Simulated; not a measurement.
# Optical absorption of LiCl by r²SCAN, PBE and LDA

LiCl, cubic, space group Fm3̄m (No. 225), with a = 5.130 Å. The same cell was run with r²SCAN, PBE and LDA on 10 × 10 × 10 k-points, for independent particles. The plot shows ε₂.

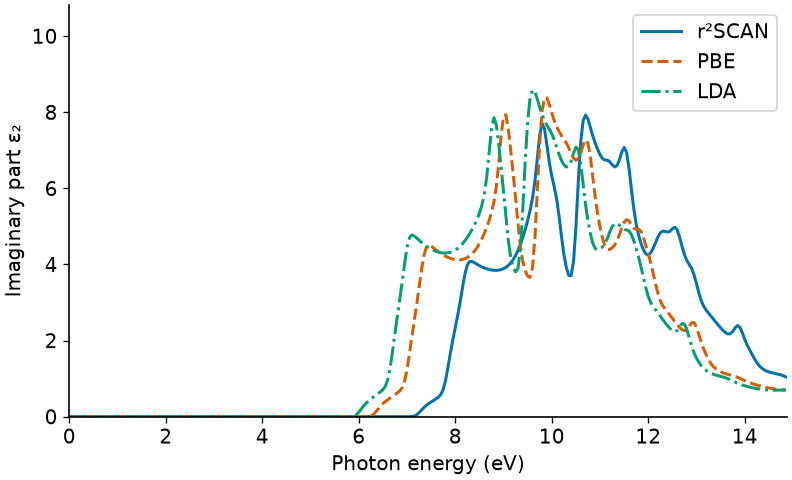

| functional | smallest vertical gap (eV) | ε∞ |
| --- | --- | --- |
| r²SCAN | 7.23 | 3.01 |
| PBE | 6.33 | 3.25 |
| LDA | 5.99 | 3.39 |

r²SCAN opens the widest vertical gap, 7.23 eV, 1.24 eV more than LDA, and has the lowest ε∞. Small bumps can be left over from the k-mesh. The attraction between electron and hole is left out; with a gap this wide it binds excitons that shape the first part of a measured spectrum. Local fields are left out. All of these functionals as a rule give too small a gap.

Values given without a source come from calculations.

Measured cost of the runs behind these results (SCF and optical response, LiCl, 2 atoms, k-mesh 8×8×8, dense mesh 10×10×10), all on 4 threads of Intel Xeon Platinum 8488C (Sapphire Rapids), shared host:

| level | cutoff | wall time |
| --- | --- | --- |
| PBE | 420 eV | 2.5 s |
| LDA | 420 eV | 2.7 s |
| r2SCAN | 500 eV | 3.9 s |
